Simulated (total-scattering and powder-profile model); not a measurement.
# Pair distribution function of BAs

BAs, cubic, space group F4̄3m (No. 216), a = 4.777 Å. Total scattering of neutrons by this structure would give the G(r) below, computed and cut at Q = 22 Å⁻¹.

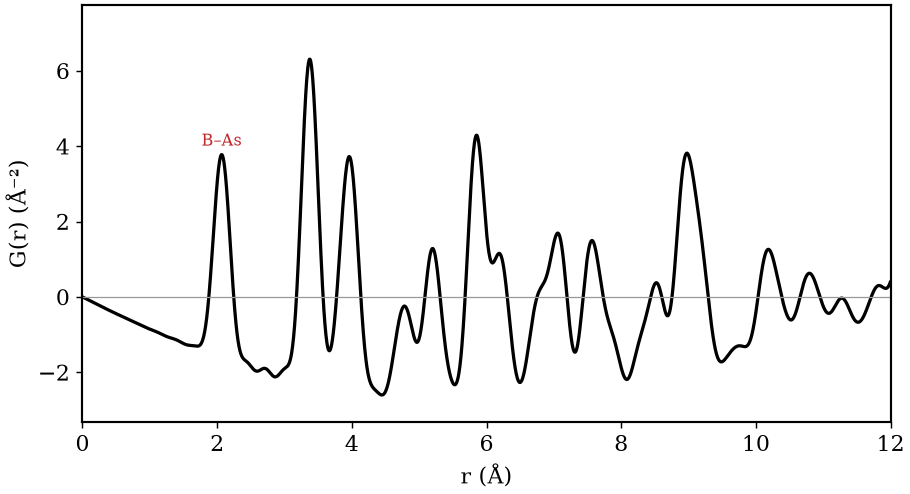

B–As pairs make the first peak, at 2.07 Å. In the structure B has four As neighbours at 2.07 Å. Next come As–As pairs at 3.38 Å and B–B pairs at 3.38 Å. The crystal is a sphere 20 Å across. Pairs farther apart than that don't exist, so G(r) dies out towards it.
